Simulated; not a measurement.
# Band structure of RaF₂

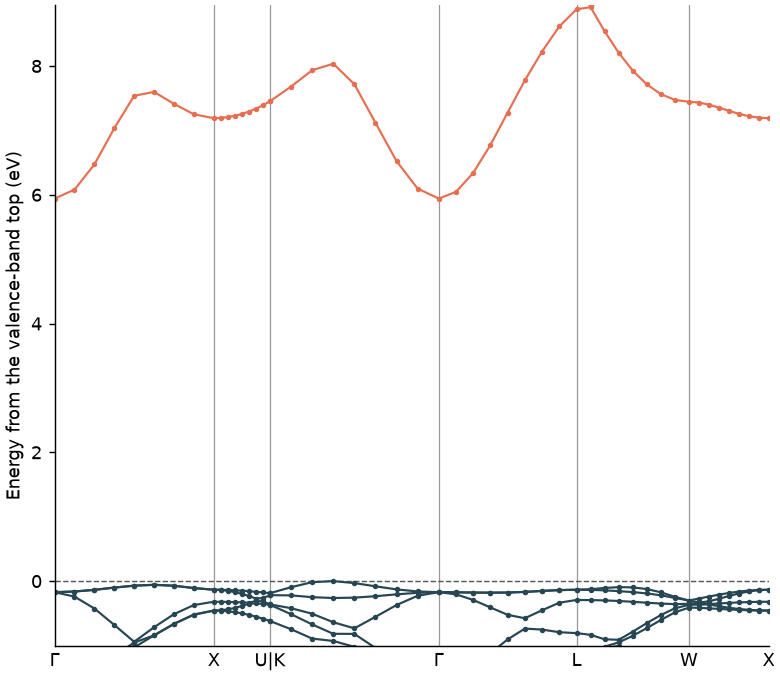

RaF₂ (space group Fm3̄m, No. 225), with a = 6.368 Å. These bands were calculated with the PBEsol functional (a plane-wave cutoff of 540 eV and 6 × 6 × 6 k-points). Dots are the computed points. Zero is the top of the valence band.

On the lines shown, the highest filled state is between K and Γ (about 38 % of the way from K), the lowest empty one at Γ. That makes an indirect gap of 5.94 eV. Vertical transitions start at 6.11 eV, at Γ. Gaps from PBEsol tend to fall short of measured ones, often by a third or more.

| point | highest filled (eV) | lowest empty (eV) | difference (eV) |
| --- | --- | --- | --- |
| Γ | −0.17 | 5.94 | 6.11 |
| X | −0.13 | 7.19 | 7.32 |
| U | −0.19 | 7.45 | 7.64 |
| K | −0.19 | 7.45 | 7.64 |
| L | −0.13 | 8.88 | 9.02 |
| W | −0.30 | 7.44 | 7.75 |

Run time: 2.8 s on 4 threads of Arm Neoverse V2, shared host (SCF, dense-mesh levels and bands, from a saved state, PBEsol, RaF2, 3 atoms, k-mesh 6×6×6, cutoff 540 eV, dense mesh 12×12×12). The earlier runs whose files it reads are not counted.
